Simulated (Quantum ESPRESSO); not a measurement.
# NaBi (P4/mmm): zone-centre phonons

Which modes does NaBi (P4/mmm) have at the zone centre?

Method: DFT LDA, scalar-relativistic, plane waves, PseudoDojo norm-conserving pseudopotentials, in Quantum ESPRESSO 7.5.

## (1) The starting structure

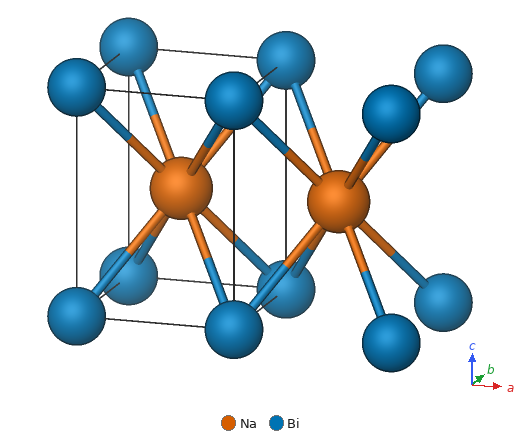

The starting structure, seen from a free direction (sodium orange, bismuth blue). 2×1×1 cells are drawn. Some periodic images of atoms are drawn too.

As a file:

```
Na Bi
1.0
     3.40520    0.00000    0.00000
     0.00000    3.40520    0.00000
     0.00000    0.00000    4.86714
Na Bi
1 1
Cartesian
  1.7026 1.7026 2.4336
  0.0000 0.0000 0.0000
```

## (2) A probe with smearing

Before anything dear is run, a loose run with smearing shows whether this is a metal and how far the cell is from rest.

Contents of probe.in:

```
 &control
    calculation='scf',
    prefix='x',
    outdir='./tmp',
    pseudo_dir='./pseudo',
    tprnfor=.true.,
    tstress=.true.,
    verbosity='high',
 /
 &system
    ibrav=6,
    celldm(1)=6.43490224,
    celldm(3)=1.42932381,
    nat=2,
    ntyp=2,
    ecutwfc=88.0,
    occupations='smearing',
    smearing='gaussian',
    degauss=0.01,
 /
 &electrons
    conv_thr=1.0d-07,
    mixing_beta=0.7,
    electron_maxstep=100,
 /
ATOMIC_SPECIES
 Na     22.9898  Na.upf
 Bi    208.9804  Bi.upf
ATOMIC_POSITIONS crystal
 Na     0.500000000   0.500000000   0.500000000
 Bi     0.000000000   0.000000000   0.000000000
K_POINTS automatic
 6 6 4 0 0 0
```

On the command line:

```bash
$ OMP_NUM_THREADS=1 mpirun -n 4 pw.x -nk 4 -in probe.in > probe.out
```

Output:

```text
[banners, grids, parts of the stress and lines that vanish by symmetry left out]
Program PWSCF v.7.5
     bravais-lattice index     =            6
     lattice parameter (alat)  =       6.4349  a.u.
[...]
kinetic-energy cutoff     =      88.0000  Ry
     charge density cutoff     =     352.0000  Ry
     scf convergence threshold =      1.0E-07
[...]
Exchange-correlation= SLA  PW   NOGX NOGC
                           (   1   4   0   0   0   0   0)
[...]
16 Sym. Ops., with inversion, found
[...]
(     0          1          0      )
                  (     0          0          1      )
[...]
(  0.0000000  1.0000000  0.0000000 )
                  (  0.0000000  0.0000000  1.0000000 )
[...]
(     0         -1          0      )
                  (     0          0          1      )
[...]
(  0.0000000  0.0000000 -1.0000000 )
[...]
(     1          0          0      )
                  (     0          0         -1      )
[...]
( -1.0000000  0.0000000  0.0000000 )
                  (  0.0000000  0.0000000 -1.0000000 )
[...]
number of k points=    30  Gaussian smearing, width (Ry)=  0.0100
[...]
End of self-consistent calculation
[...]
the Fermi energy is     7.6710 ev
!    total energy              =    -255.11981800 Ry
[...]
convergence has been achieved in   5 iterations
[...]
atom    1 type  1   force =     0.00000000    0.00000000    0.00000000
     atom    2 type  2   force =     0.00000000    0.00000000    0.00000000
[...]
Total force =     0.000000     Total SCF correction =     0.000000
[...]
total   stress  (Ry/bohr**3)                   (kbar)     P=      -19.04
[...]
XML data file, charge density, pseudopotentials, collected wavefunctions

   JOB DONE.
```

The job ended after 6.4 s (4 MPI ranks of Arm Neoverse V1, shared host; 25 s of CPU time).

Numbers from this step:

- volume per atom: 28.22 Å³
- pressure: -1.904 GPa
- gap on the k-mesh: 0 eV

No gap opens on this mesh, so smearing is kept; the start stands at -1.9 GPa.

## (3) Relaxing the cell and atoms

The relaxation runs at a cutoff a fifth above that of the response, since stress converges more slowly with the basis than frequencies do. Forces and stress are brought to rest with tight thresholds.

Contents of relax.in:

```
 &control
    calculation='vc-relax',
    prefix='x',
    outdir='./tmp',
    pseudo_dir='./pseudo',
    tprnfor=.true.,
    tstress=.true.,
    forc_conv_thr=2.0d-05,
    etot_conv_thr=1.0d-07,
    nstep=40,
 /
 &system
    ibrav=6,
    celldm(1)=6.43490224,
    celldm(3)=1.42932381,
    nat=2,
    ntyp=2,
    ecutwfc=106,
    occupations='smearing',
    smearing='mv',
    degauss=0.02,
 /
 &electrons
    conv_thr=1.0d-11,
    mixing_beta=0.7,
    electron_maxstep=100,
 /
 &ions
 /
 &cell
    press_conv_thr=0.2,
 /
ATOMIC_SPECIES
 Na     22.9898  Na.upf
 Bi    208.9804  Bi.upf
ATOMIC_POSITIONS crystal
 Na     0.500000000   0.500000000   0.500000000
 Bi     0.000000000   0.000000000   0.000000000
K_POINTS automatic
 10 10 6 0 0 0
```

On the command line:

```bash
$ OMP_NUM_THREADS=1 mpirun -n 4 pw.x -nk 4 -in relax.in > relax.out
```

Output:

```text
[banners, grids, parts of the stress and lines that vanish by symmetry left out]
[banner, memory and clock lines left out]
Program PWSCF v.7.5

[...]
kinetic-energy cutoff     =     106.0000  Ry
     charge density cutoff     =     424.0000  Ry
     scf convergence threshold =      1.0E-11
[...]
energy convergence thresh.=      1.0E-07
     force convergence thresh. =      2.0E-05
     press convergence thresh. =      2.0E-01
     Exchange-correlation= SLA  PW   NOGX NOGC
                           (   1   4   0   0   0   0   0)
[...]
16 Sym. Ops., with inversion, found
[...]
number of k points=    84  Marzari-Vanderbilt smearing, width (Ry)=  0.0200
[...]
End of self-consistent calculation
[...]
the Fermi energy is     7.3601 ev
!    total energy              =    -255.11943268 Ry
[...]
convergence has been achieved in   8 iterations
[...]
atom    1 type  1   force =     0.00000000    0.00000000    0.00000000
     atom    2 type  2   force =     0.00000000    0.00000000    0.00000000
     Total force =     0.000000     Total SCF correction =     0.000000
[...]
total   stress  (Ry/bohr**3)                   (kbar)     P=      -17.74
[...]
number of bfgs steps    =   0
[...]
CELL_PARAMETERS (alat=  6.43490224)
[...]
ATOMIC_POSITIONS (crystal)
Na               0.5000000000        0.5000000000        0.5000000000
Bi               0.0000000000        0.0000000000        0.0000000000
[...]
New effective cutoffs (rho, wfc):  426.54  106.67
[...]
End of self-consistent calculation
[...]
the Fermi energy is     7.4666 ev
!    total energy              =    -255.11981774 Ry
[...]
convergence has been achieved in   5 iterations
[...]
atom    1 type  1   force =     0.00000000    0.00000000    0.00000000
     atom    2 type  2   force =     0.00000000    0.00000000    0.00000000
     Total force =     0.000000     Total SCF correction =     0.000000
[...]
total   stress  (Ry/bohr**3)                   (kbar)     P=      -15.14
[...]
number of bfgs steps    =   1
[...]
WARNING: bfgs curvature condition failed, Theta= 0.942
[...]
CELL_PARAMETERS (alat=  6.43490224)
[...]
ATOMIC_POSITIONS (crystal)
Na               0.5000000000        0.5000000000        0.5000000000
Bi               0.0000000000        0.0000000000        0.0000000000
[...]
New effective cutoffs (rho, wfc):  430.68  107.71
[...]
End of self-consistent calculation
[...]
the Fermi energy is     7.6223 ev
!    total energy              =    -255.12026274 Ry
[...]
convergence has been achieved in   7 iterations
[...]
atom    1 type  1   force =     0.00000000    0.00000000    0.00000000
     atom    2 type  2   force =     0.00000000    0.00000000    0.00000000
     Total force =     0.000000     Total SCF correction =     0.000000
[...]
total   stress  (Ry/bohr**3)                   (kbar)     P=      -11.19
[...]
number of bfgs steps    =   2
[...]
CELL_PARAMETERS (alat=  6.43490224)
[...]
ATOMIC_POSITIONS (crystal)
[...]
New effective cutoffs (rho, wfc):  436.99  109.29
[...]
End of self-consistent calculation
[...]
the Fermi energy is     7.8484 ev
[...]
number of bfgs steps    =   8
[...]
the Fermi energy is     8.0445 ev
!    total energy              =    -255.12082959 Ry
[...]
convergence has been achieved in   6 iterations
[...]
atom    1 type  1   force =     0.00000000    0.00000000    0.00000000
     atom    2 type  2   force =     0.00000000    0.00000000    0.00000000
     Total force =     0.000000     Total SCF correction =     0.000000
[...]
total   stress  (Ry/bohr**3)                   (kbar)     P=        0.22
[...]
number of bfgs steps    =   9
[...]
the Fermi energy is     8.0427 ev
!    total energy              =    -255.12084039 Ry
[...]
convergence has been achieved in   6 iterations
[...]
atom    1 type  1   force =     0.00000000    0.00000000    0.00000000
     atom    2 type  2   force =     0.00000000    0.00000000    0.00000000
     Total force =     0.000000     Total SCF correction =     0.000000
[...]
total   stress  (Ry/bohr**3)                   (kbar)     P=        0.07
[...]
number of bfgs steps    =  10
[...]
New effective cutoffs (rho, wfc):  451.91  113.02
[...]
the Fermi energy is     8.0416 ev
!    total energy              =    -255.12084133 Ry
[...]
convergence has been achieved in   6 iterations
[...]
atom    1 type  1   force =     0.00000000    0.00000000    0.00000000
     atom    2 type  2   force =     0.00000000    0.00000000    0.00000000
     Total force =     0.000000     Total SCF correction =     0.000000
[...]
total   stress  (Ry/bohr**3)                   (kbar)     P=        0.00
[...]
number of bfgs steps    =  11
[...]
small trust_radius: resetting bfgs history
[...]
CELL_PARAMETERS (alat=  6.43490224)
[...]
ATOMIC_POSITIONS (crystal)
[...]
New effective cutoffs (rho, wfc):  451.91  113.02
[...]
End of self-consistent calculation
[...]
the Fermi energy is     8.0415 ev
!    total energy              =    -255.12084133 Ry
[...]
convergence has been achieved in   2 iterations
[...]
atom    1 type  1   force =     0.00000000    0.00000000    0.00000000
     atom    2 type  2   force =     0.00000000    0.00000000    0.00000000
     Total force =     0.000000     Total SCF correction =     0.000000
[...]
total   stress  (Ry/bohr**3)                   (kbar)     P=        0.00
[...]
bfgs converged in  13 scf cycles and  12 bfgs steps
[...]
End of BFGS Geometry Optimization
     Final enthalpy           =    -255.1208413293 Ry
     File ./tmp/x.bfgs deleted, as requested
[...]
CELL_PARAMETERS (alat=  6.43490224)
[...]
ATOMIC_POSITIONS (crystal)
Na               0.5000000000        0.5000000000        0.5000000000
Bi               0.0000000000        0.0000000000        0.0000000000
[...]
Final scf calculation at the relaxed structure.
[...]
kinetic-energy cutoff     =     106.0000  Ry
     charge density cutoff     =     424.0000  Ry
     scf convergence threshold =      1.0E-13
[...]
press convergence thresh. =      2.0E-01
     Exchange-correlation= SLA  PW   NOGX NOGC
                           (   1   4   0   0   0   0   0)
[...]
16 Sym. Ops., with inversion, found
[...]
number of k points=    84  Marzari-Vanderbilt smearing, width (Ry)=  0.0200
[...]
End of self-consistent calculation
[...]
the Fermi energy is     8.0415 ev
!    total energy              =    -255.12084026 Ry
[...]
convergence has been achieved in   9 iterations
[...]
atom    1 type  1   force =     0.00000000    0.00000000    0.00000000
     atom    2 type  2   force =     0.00000000    0.00000000    0.00000000
     Total force =     0.000000     Total SCF correction =     0.000000
[...]
total   stress  (Ry/bohr**3)                   (kbar)     P=        0.00
[...]
XML data file, charge density, pseudopotentials, collected wavefunctions
```

Wall time 5.2 min (4 MPI ranks); 21 min of CPU time.

Relaxation path:

| step | energy less that of the first step (eV) | largest force (eV/Å) | volume (Å³) |
| --- | --- | --- | --- |
| 1 | 0.0000 | 0.0000 | 56.44 |
| 2 | -0.0052 | 0.0000 | 55.93 |
| 3 | -0.0113 | 0.0000 | 55.20 |
| 4 | -0.0167 | 0.0000 | 54.17 |
| 5 | -0.0183 | 0.0000 | 53.26 |
| 6 | -0.0184 | 0.0000 | 53.27 |
| 7 | -0.0185 | 0.0000 | 53.27 |
| 8 | -0.0186 | 0.0000 | 53.27 |
| 9 | -0.0188 | 0.0000 | 53.26 |
| 10 | -0.0190 | 0.0000 | 53.24 |
| 11 | -0.0192 | 0.0000 | 53.22 |
| 12 | -0.0192 | 0.0000 | 53.21 |
| 13 | -0.0192 | 0.0000 | 53.21 |
| 14 | -0.0192 | 0.0000 | 53.21 |

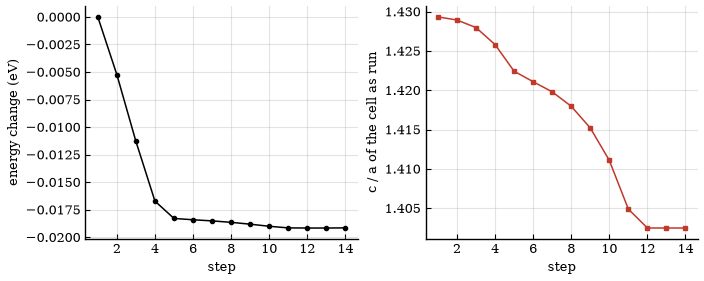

Energy and cell shape along the relaxation.

| conventional cell, symmetrised | before | after | change |
| --- | --- | --- | --- |
| a (Å) | 3.405 | 3.360 | -1.3 % |
| b (Å) | 3.405 | 3.360 | -1.3 % |
| c (Å) | 4.867 | 4.713 | -3.2 % |
| volume (Å³/atom) | 28.22 | 26.61 | -5.7 % |

The relaxed structure:

```
Na Bi
1.0
     3.36024    0.00000    0.00000
     0.00000    3.36024    0.00000
     0.00000    0.00000    4.71265
Na Bi
1 1
Direct
  0.50000 0.50000 0.50000
  0.00000 0.00000 0.00000
```

The last row of the table of steps is pw.x's closing run on a basis chosen anew for the final cell, so its energy can jump.

Read from the output:

- volume per atom: 26.61 Å³
- pressure: 6.67e-4 GPa

The volume changes by -5.7 % from the cell with which this run began.

## (4) Ground state

Perturbation theory inherits every error of the wavefunctions, so the threshold is set near the limit of the arithmetic. Smearing stays on, as the first look found no gap above 0.3 eV.

Contents of scf.in:

```
 &control
    calculation='scf',
    prefix='x',
    outdir='./tmp',
    pseudo_dir='./pseudo',
    tprnfor=.true.,
    tstress=.true.,
 /
 &system
    ibrav=6,
    celldm(1)=6.34992892,
    celldm(3)=1.40247414,
    nat=2,
    ntyp=2,
    ecutwfc=88.0,
    occupations='smearing',
    smearing='mv',
    degauss=0.02,
 /
 &electrons
    conv_thr=1.0d-12,
    mixing_beta=0.7,
    electron_maxstep=100,
 /
ATOMIC_SPECIES
 Na     22.9898  Na.upf
 Bi    208.9804  Bi.upf
ATOMIC_POSITIONS crystal
 Na     0.500000000   0.500000000   0.500000000
 Bi     0.000000000   0.000000000   0.000000000
K_POINTS automatic
 10 10 6 0 0 0
```

On the command line:

```bash
$ OMP_NUM_THREADS=1 mpirun -n 4 pw.x -nk 4 -in scf.in > scf.out
```

Output:

```text
[banners, grids, parts of the stress and lines that vanish by symmetry left out]
[banner, memory and clock lines left out]
Program PWSCF v.7.5

[...]
kinetic-energy cutoff     =      88.0000  Ry
     charge density cutoff     =     352.0000  Ry
     scf convergence threshold =      1.0E-12
[...]
Exchange-correlation= SLA  PW   NOGX NOGC
                           (   1   4   0   0   0   0   0)
[...]
16 Sym. Ops., with inversion, found
[...]
number of k points=    84  Marzari-Vanderbilt smearing, width (Ry)=  0.0200
[...]
End of self-consistent calculation
[...]
the Fermi energy is     8.0415 ev
!    total energy              =    -255.12081680 Ry
[...]
convergence has been achieved in   8 iterations
[...]
atom    1 type  1   force =     0.00000000    0.00000000    0.00000000
     atom    2 type  2   force =     0.00000000    0.00000000    0.00000000
     Total force =     0.000000     Total SCF correction =     0.000000
[...]
total   stress  (Ry/bohr**3)                   (kbar)     P=       -0.00
[...]
XML data file, charge density, pseudopotentials, collected wavefunctions
```

Run time: 21 s. Hardware: 4 MPI ranks; 83 s of CPU time.

Numbers from this step:

| Item | Value |
| --- | --- |
| pressure | -3.33e-4 GPa |

The cell stands at -3.3e-4 GPa, close enough for phonons.

[end of part 1 of 2]

[Host names and launcher messages were left out of these logs when they were recorded.]

[Logs are printed without paths, hosts, clocks, repeated set-up lines and the standing remarks that a program may print on its own settings, such as how far it seeks lower states.]

[Hosts, paths, dates, database ids (printed as entryN), source tags and the programs' standing remarks are cut or masked in the printed files.]
